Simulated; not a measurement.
# ⁵¹V MAS NMR of K₃YV₂O₈ at two fields

K₃YV₂O₈, trigonal, space group P3̄m1 (No. 164). The field gradients at the nuclei come from a PBEsol calculation by the program. ⁵¹V has spin 7/2. Drawn is its central transition under fast spinning, to second order in the quadrupolar coupling, with 0.25 ppm of broadening; dotted lines mark the isotropic shift.

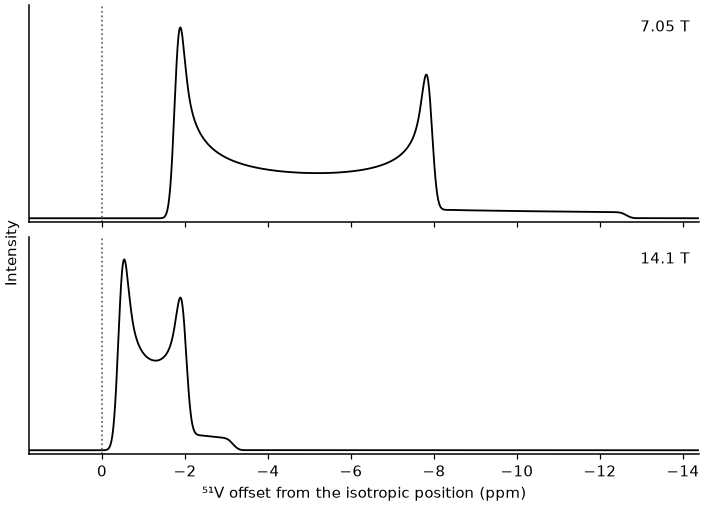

| site | neighbours | atoms in the computed cell | C_Q (MHz) | η |
| --- | --- | --- | --- | --- |
| V | four O at 1.66 to 1.74 Å | 2 | 3.52 | 0.00 |

The steps and horns of the line aren't separate sites; they belong to crystallites turned differently against the field. The second-order effect pulls the line to the right of its isotropic position, the centre of gravity of V by 5.1 ppm at 7.05 T and by 1.3 ppm at 14.1 T. In ppm it falls with the square of the field, so the width shrinks by the same factor, 4.0.

Cost of the run (SCF and fields at the nuclei, PBEsol, K3YV2O8, 14 atoms, k-mesh 4×4×3, cutoff 420 eV): 4.3 s of wall time on 4 threads of Arm Neoverse V1, shared host.
